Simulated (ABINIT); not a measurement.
## CaS (Oldhamite): G0W0 in ABINIT against the exchange cutoff

How does the gap of CaS (Oldhamite) converge in the exchange cutoff?

Calculated with ABINIT 10.8.3; LDA and many-body steps on it, plane waves.

The database entry behind the starting cell differs from later determinations by our own check (0.1 to 0.3 % short, probably kX units), so it need not match the best structure at ambient conditions.

## Step 1: Starting point

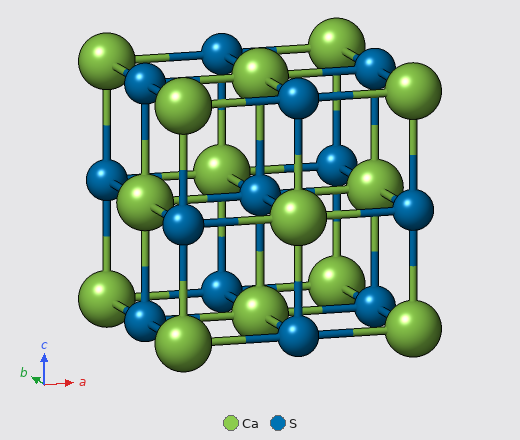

Start, viewed slightly off an axis; calcium green, sulfur blue. This picture shows the conventional cell, with its axes. Some periodic images of atoms are drawn too.

The cell and positions come from the Crystallography Open Database and are kept as given unless a step says otherwise.

## Step 2: Screening, 4×4×4 mesh, 34 bands, screening to 106.1 eV

This step: ABINIT 10.8.3; RPA screening on LDA, plane waves, norm-conserving pseudopotentials.

The RPA dielectric matrix is built and inverted for each q.

Contents of run.abi:

```
acell 3*1.0 Angstrom
rprim 
  -0.000000000000 2.843000000000 2.843000000000
  2.843000000000 -0.000000000000 2.843000000000
  2.843000000000 2.843000000000 -0.000000000000
ntypat 2
znucl 20 16
natom 2
typat 1 2
xred 
  0.000000000000 0.000000000000 0.000000000000
  0.500000000000 0.500000000000 0.500000000000
pp_dirpath "pseudos"
pseudos "Ca.upf, S.upf"
ecut 30
ngkpt 4 4 4
nshiftk 1
shiftk 0 0 0
kptopt 1
chksymbreak 0
istwfk *1
occopt 1
irdwfk 1
optdriver 3
nband 34
ecuteps 3.9
inclvkb 2
awtr 1
symchi 1
indata_prefix "in"
outdata_prefix "out"
tmpdata_prefix "tmp"
```

Command:

```console
$ OMP_NUM_THREADS=1 mpirun -n 4 abinit run.abi > log
```

The program printed:

```text
.Version 10.8.3 of ABINIT. v10.8.2 released Aug 2026.

 Symmetries : space group Fm -3 m (#225); Bravais cF (face-center cubic)
[... echo of the input left out ...]
== DATASET  1 ==================================================================
-   mpi_nproc: 4, omp_nthreads: 1 (-1 if OMP is not activated)

--- !DatasetInfo
iteration_state: {dtset: 1, }
dimensions: {natom: 2, nkpt: 8, mband: 34, nsppol: 1, nspinor: 1, nspden: 1, mpw: 2468, }
cutoff_energies: {ecut:  30.0, pawecutdg:  -1.0, }
electrons: {nelect:   1.60000000E+01, charge:   0.00000000E+00, occopt:   1.00000000E+00, tsmear:   1.00000000E-02, }

 SCREENING: Calculation of the susceptibility and dielectric matrices

 Based on a program developped by R.W. Godby, V. Olevano, G. Onida, and L. Reining.
 Incorporated in ABINIT by V. Olevano, G.-M. Rignanese, and M. Torrent.
.Using double precision arithmetic ; gwpc =  8

[... cell and pseudopotentials left out ...]
--------------------------------------------------------------------------------

 ==== K-mesh for the wavefunctions ====
 Number of points in the irreducible wedge :     8
[... list of points left out ...]
 Together with 48 symmetry operations and time-reversal symmetry
 yields    64 points in the full Brillouin Zone.

 ==== Q-mesh for the screening function ====
 Number of points in the irreducible wedge :     8
[... list of points left out ...]
 Together with 48 symmetry operations and time-reversal symmetry
 yields    64 points in the full Brillouin Zone.

 setmesh: FFT mesh size selected  =    25x   25x   25
          total number of points  =        15625

 vcoul_init : cutoff-mode = AUXILIARY_FUNCTION
 q-points for optical limit:   1
     1)      0.000010    0.000020    0.000030

- screening: taking advantage of time-reversal symmetry
- Maximum band index for partially occupied states nbvw = 8
- Remaining bands to be divided among processors   nbcw = 26
- Number of bands treated by each node ~6

 Number of electrons calculated from density =   16.0000; Expected =   16.0000
 average of density, n =  0.051590
 r_s =    1.6664
 omega_plasma =   21.9097 [eV]

 calculating chi0 at frequencies [eV] :
  1    0.000000E+00    0.000000E+00
  2    0.000000E+00    2.190973E+01

--------------------------------------------------------------------------------
  q-point number  1        q = ( 0.000000, 0.000000, 0.000000) [r.l.u.]
--------------------------------------------------------------------------------
[... chi0 elements left out ...]
 For q-point:  0.000010 0.000020 0.000030
  dielectric constant =   5.4258
  dielectric constant without local fields =   6.3371

  Average fulfillment of the sum rule on Im[epsilon] for q-point    1 :     46.55  [%]
[... wings left out ...]
  q-point number  2        q = ( 0.250000, 0.000000, 0.000000) [r.l.u.]
--------------------------------------------------------------------------------
[... chi0 elements left out ...]
  Average fulfillment of the sum rule on Im[epsilon] for q-point    2 :     67.14  [%]

 [... 6 further q-points ...]
```

The job ended after 12 s (4 MPI ranks of Arm Neoverse N1, shared host; peak memory 0.43 GiB).

Numbers from this step:

| Property | Result |
| --- | --- |
| ε∞ with local fields, on this mesh, along the program's q direction | 5.426 |
| the same without local fields | 6.337 |
| plasma frequency | 21.91 eV |
| plane waves in the screening matrix | 113 |

Local fields lower ε∞ by 14 %. On a Γ-centred mesh this coarse the value itself is usually too large, while a short band sum pulls it down.

## Step 3: 3 Ha

This step: G0W0 on LDA, plane waves, norm-conserving pseudopotentials.

Changes to run.abi since step 2:

```diff
@@ -23,8 +23,17 @@
 irdwfk 1
-optdriver 3
+optdriver 4
 nband 34
+gwcalctyp 0
+ecutsigx 3
+symsigma 1
+nkptgw 2
+kptgw 
+  0.0000000000 0.0000000000 0.0000000000
+  0.5000000000 0.5000000000 0.0000000000
+bdgw 
+  6 12
+  7 10
 ecuteps 3.9
-inclvkb 2
-awtr 1
-symchi 1
+irdscr 1
+ppmodel 1
 indata_prefix "in"
```

The program printed:

```text
.Version 10.8.3 of ABINIT. v10.8.2 released Aug 2026.

 Symmetries : space group Fm -3 m (#225); Bravais cF (face-center cubic)
[... echo of the input left out ...]
== DATASET  1 ==================================================================
-   mpi_nproc: 4, omp_nthreads: 1 (-1 if OMP is not activated)

--- !DatasetInfo
iteration_state: {dtset: 1, }
dimensions: {natom: 2, nkpt: 8, mband: 34, nsppol: 1, nspinor: 1, nspden: 1, mpw: 2468, }
cutoff_energies: {ecut:  30.0, pawecutdg:  -1.0, }
electrons: {nelect:   1.60000000E+01, charge:   0.00000000E+00, occopt:   1.00000000E+00, tsmear:   1.00000000E-02, }

 SIGMA: Calculation of the GW corrections

 Based on a program developped by R.W. Godby, V. Olevano, G. Onida, and L. Reining.
 Incorporated in ABINIT by V. Olevano, G.-M. Rignanese, and M. Torrent.
.Using double precision arithmetic ; gwpc =  8

[... cell and pseudopotentials left out ...]
--------------------------------------------------------------------------------

 ==== K-mesh for the wavefunctions ====
 Number of points in the irreducible wedge :     8
[... list of points left out ...]
 Together with 48 symmetry operations and time-reversal symmetry
 yields    64 points in the full Brillouin Zone.

 ==== Q-mesh for screening function ====
 Number of points in the irreducible wedge :     8
[... list of points left out ...]
 Together with 48 symmetry operations and time-reversal symmetry
 yields    64 points in the full Brillouin Zone.

 vcoul_init : cutoff-mode = AUXILIARY_FUNCTION
 q-points for optical limit:   1
     1)      0.000010    0.000020    0.000030
 setmesh: FFT mesh size selected  =    25x   25x   25
          total number of points  =        15625

 Number of electrons calculated from density =   16.0000; Expected =   16.0000
 average of density, n =  0.051590
 r_s =    1.6664
 omega_plasma =   21.9097 [eV]

 === KS Band Gaps ===
  >>>> For spin  1
   Minimum direct gap =   2.9650 [eV], located at k-point      :   0.5000  0.5000  0.0000
   Fundamental gap    =   2.1409 [eV], Top of valence bands at :   0.0000  0.0000  0.0000
                                       Bottom of conduction at :   0.5000  0.5000  0.0000
 SIGMA fundamental parameters:
 PLASMON POLE MODEL  1
 number of plane-waves for SigmaX                   65
 number of plane-waves for SigmaC and W             65
 number of plane-waves for wavefunctions          2421
 number of bands                                    34
 number of independent spin polarizations            1
 number of spinorial components                      1
 number of k-points in IBZ                           8
 number of q-points in IBZ                           8
 number of symmetry operations                      48
 number of k-points in BZ                           64
 number of q-points in BZ                           64
 number of frequencies for dSigma/dE                 9
 frequency step for dSigma/dE [eV]                0.25
 number of omega for Sigma on real axis              0
 max omega for Sigma on real axis  [eV]           0.00
 zcut for avoiding poles [eV]                     0.10

 EPSILON^-1 parameters (SCR file):
 dimension of the eps^-1 matrix on file            113
 dimension of the eps^-1 matrix used                65
 number of plane-waves for wavefunctions          2421
 number of bands                                    34
 number of q-points in IBZ                           8
 number of frequencies                               2
 number of real frequencies                          1
 number of imag frequencies                          1

 matrix elements of self-energy operator (all in [eV])

 Perturbative Calculation

--- !SelfEnergy_ee
iteration_state: {dtset: 1, }
kpoint     : [   0.000,    0.000,    0.000, ]
spin       : 1
KS_gap     :    3.902
QP_gap     :    5.488
Delta_QP_KS:    1.585
data: !SigmaeeData |
     Band     E0 <VxcDFT>   SigX SigC(E0)      Z dSigC/dE  Sig(E)    E-E0       E
        6   4.004 -13.024 -15.604   2.414   0.790  -0.266 -13.155  -0.131   3.873
        7   4.004 -13.024 -15.604   2.414   0.790  -0.266 -13.155  -0.131   3.873
        8   4.004 -13.024 -15.604   2.414   0.790  -0.266 -13.155  -0.131   3.873
        9   7.906  -9.868  -4.544  -3.550   0.820  -0.220  -8.414   1.454   9.360
       10   7.968 -12.379  -4.738  -3.817   0.813  -0.230  -9.271   3.108  11.076
       11   7.968 -12.379  -4.738  -3.817   0.813  -0.230  -9.271   3.108  11.076
       12   7.968 -12.379  -4.738  -3.817   0.813  -0.230  -9.271   3.108  11.076

--- !SelfEnergy_ee
iteration_state: {dtset: 1, }
kpoint     : [   0.500,    0.500,    0.000, ]
spin       : 1
KS_gap     :    2.965
QP_gap     :    5.318
Delta_QP_KS:    2.353
data: !SigmaeeData |
     Band     E0 <VxcDFT>   SigX SigC(E0)      Z dSigC/dE  Sig(E)    E-E0       E
        7   3.180 -12.597 -15.466   2.598   0.787  -0.271 -12.810  -0.212   2.967
        8   3.180 -12.597 -15.466   2.598   0.787  -0.271 -12.810  -0.212   2.967
        9   6.144 -10.499  -4.564  -3.328   0.821  -0.218  -8.359   2.140   8.285
       10   9.468 -15.088  -5.889  -3.870   0.809  -0.237 -10.779   4.309  13.777

== END DATASET(S) ==============================================================
================================================================================

 -outvars: echo values of variables after computation  --------
           etotal      0.0000000000E+00
            nband          34
             nkpt           8
          spgroup         225
 [... the other variables as echoed above ...]

 Calculation completed.
```

Wall time 4.4 s (4 MPI ranks); peak memory 0.28 GiB; 16 s of CPU time.

Numbers from this step:

| Item | Value |
| --- | --- |
| G0W0 gap on the points computed | 4.412 eV |
| starting gap on the mesh | 2.141 eV |
| k of the valence top | 0, 0, 0 |
| k of the conduction bottom | 0.5, 0.5, 0 |
| Z at the valence top | 0.79 |
| Z at the conduction bottom | 0.821 |
| least direct G0W0 gap on the computed points | 5.318 eV |

## Step 4: 6 Ha

Changes to run.abi since step 3:

```diff
@@ -26,3 +26,3 @@
 gwcalctyp 0
-ecutsigx 3
+ecutsigx 6
 symsigma 1
```

The program printed:

```text
.Version 10.8.3 of ABINIT. v10.8.2 released Aug 2026.

 Symmetries : space group Fm -3 m (#225); Bravais cF (face-center cubic)
[... echo of the input left out ...]
== DATASET  1 ==================================================================
-   mpi_nproc: 4, omp_nthreads: 1 (-1 if OMP is not activated)

--- !DatasetInfo
iteration_state: {dtset: 1, }
dimensions: {natom: 2, nkpt: 8, mband: 34, nsppol: 1, nspinor: 1, nspden: 1, mpw: 2468, }
cutoff_energies: {ecut:  30.0, pawecutdg:  -1.0, }
electrons: {nelect:   1.60000000E+01, charge:   0.00000000E+00, occopt:   1.00000000E+00, tsmear:   1.00000000E-02, }

 SIGMA: Calculation of the GW corrections

 Based on a program developped by R.W. Godby, V. Olevano, G. Onida, and L. Reining.
 Incorporated in ABINIT by V. Olevano, G.-M. Rignanese, and M. Torrent.
.Using double precision arithmetic ; gwpc =  8

[... cell and pseudopotentials left out ...]
--------------------------------------------------------------------------------

 ==== K-mesh for the wavefunctions ====
 Number of points in the irreducible wedge :     8
[... list of points left out ...]
 Together with 48 symmetry operations and time-reversal symmetry
 yields    64 points in the full Brillouin Zone.

 ==== Q-mesh for screening function ====
 Number of points in the irreducible wedge :     8
[... list of points left out ...]
 Together with 48 symmetry operations and time-reversal symmetry
 yields    64 points in the full Brillouin Zone.

 vcoul_init : cutoff-mode = AUXILIARY_FUNCTION
 q-points for optical limit:   1
     1)      0.000010    0.000020    0.000030
 setmesh: FFT mesh size selected  =    27x   27x   27
          total number of points  =        19683

 Number of electrons calculated from density =   16.0000; Expected =   16.0000
[...]
number of omega for Sigma on real axis              0
 max omega for Sigma on real axis  [eV]           0.00
 zcut for avoiding poles [eV]                     0.10

 EPSILON^-1 parameters (SCR file):
 dimension of the eps^-1 matrix on file            113
 dimension of the eps^-1 matrix used               113
 number of plane-waves for wavefunctions          2421
 number of bands                                    34
 number of q-points in IBZ                           8
 number of frequencies                               2
 number of real frequencies                          1
 number of imag frequencies                          1

 matrix elements of self-energy operator (all in [eV])

 Perturbative Calculation

--- !SelfEnergy_ee
iteration_state: {dtset: 1, }
kpoint     : [   0.000,    0.000,    0.000, ]
spin       : 1
KS_gap     :    3.902
QP_gap     :    5.469
Delta_QP_KS:    1.567
data: !SigmaeeData |
     Band     E0 <VxcDFT>   SigX SigC(E0)      Z dSigC/dE  Sig(E)    E-E0       E
        6   4.004 -13.024 -16.053   2.395   0.787  -0.271 -13.523  -0.499   3.505
        7   4.004 -13.024 -16.053   2.395   0.787  -0.271 -13.523  -0.499   3.505
        8   4.004 -13.024 -16.053   2.395   0.787  -0.271 -13.523  -0.499   3.505
[...]
--- !SelfEnergy_ee
iteration_state: {dtset: 1, }
kpoint     : [   0.500,    0.500,    0.000, ]
spin       : 1
KS_gap     :    2.965
QP_gap     :    5.206
Delta_QP_KS:    2.241
data: !SigmaeeData |
     Band     E0 <VxcDFT>   SigX SigC(E0)      Z dSigC/dE  Sig(E)    E-E0       E
[...]
9   6.144 -10.499  -5.174  -3.297   0.820  -0.219  -8.836   1.663   7.808
       10   9.468 -15.088  -7.423  -3.810   0.806  -0.240 -11.979   3.109  12.577

== END DATASET(S) ==============================================================
================================================================================

 -outvars: echo values of variables after computation  --------
           etotal      0.0000000000E+00
            nband          34
             nkpt           8
          spgroup         225
 [... the other variables as echoed above ...]

 Calculation completed.
```

The job ended after 5.3 s (4 MPI ranks; peak memory 0.29 GiB; 19 s of CPU time).

This step gave:

- G0W0 gap on the points computed: 4.303 eV
- starting gap on the mesh: 2.141 eV
- k of the valence top: 0, 0, 0
- k of the conduction bottom: 0.5, 0.5, 0
- Z at the valence top: 0.787
- Z at the conduction bottom: 0.82
- least direct G0W0 gap on the computed points: 5.206 eV

(Part 1 of 2 ends here.)

[Paths, hosts, dates, memory and timing lines, banners, echoed tables and standing remarks are left out of the program output.]

[Logs are printed without paths, hosts, clocks, repeated set-up lines and the standing remarks that a program may print on its own settings, such as how far it seeks lower states.]

[Runs of the session that timed out or met a known fault of the program may be left out.]

[Hosts, paths, dates, database ids (printed as entryN), source tags and the programs' standing remarks are cut or masked in the printed files.]

[G0W0 gaps are taken among the corrected bands and points alone; a level outside them can change the order at an edge.]

[Where the unnamed code stands beside ABINIT at settings called matched, ABINIT's density can come from a denser mesh and the files from another edition; pairs whose starting gaps differed by over 0.03 eV were left out, so agreement reads better than it is.]
